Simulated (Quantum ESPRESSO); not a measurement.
# BP: infrared lines

BP (space group P6₃mc, No. 186), a = 3.186 Å and c = 5.287 Å. The modes were computed with vdW-DF-cx in Quantum ESPRESSO (a plane-wave cutoff of 544 eV and 9 × 9 × 6 k-points), at the computed lattice constants. Each line is drawn with a width of 12 cm⁻¹, chosen for the plot; the lines are those of transverse modes, and the longitudinal ones of polar modes lie higher.

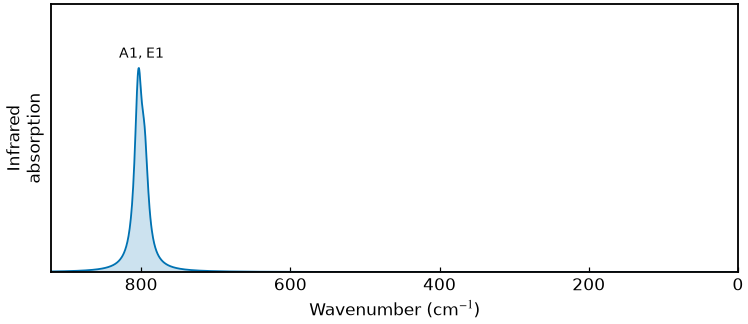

## Exercises

1. At which wavenumber is the strongest infrared line?
2. How many lines does the infrared spectrum show, counting those above 3 % of the strongest?

## Answers

1. 803.7 cm⁻¹.
2. Two, although there are 9 optical modes at the zone centre.

| frequency (cm⁻¹) | modes | infrared (strongest = 100) |
| --- | --- | --- |
| 209.8 | 2 | 0 |
| 513.2 | 1 | 0 |
| 758.2 | 1 | 0 |
| 764.2 | 2 | 0 |
| 795.2 | 1 | 50 |
| 803.7 | 2 | 100 |

BP normally takes another structure (F4̄3m).

Measured cost of this study's runs, whether or not they are used above (vdW-DF-cx, BP, 4 atoms, k-mesh 9×9×6, cutoff 40 Ry), on shared hosts:

| program | run | hardware | wall time |
| --- | --- | --- | --- |
| Quantum ESPRESSO's pw.x | SCF | 8 MPI ranks of Arm Neoverse V2 | 12 s |
| Quantum ESPRESSO's ph.x | phonons by linear response | 8 MPI ranks of Arm Neoverse V2 | 1.7 min |
| Quantum ESPRESSO's dynmat.x | zone-centre modes, IR and Raman | 1 thread of Arm Neoverse V2 | 0.47 s |

Each time is that of one step. Some steps read the files of earlier runs, which need not all be listed here.

[This study's Quantum ESPRESSO runs used version 7.5.]
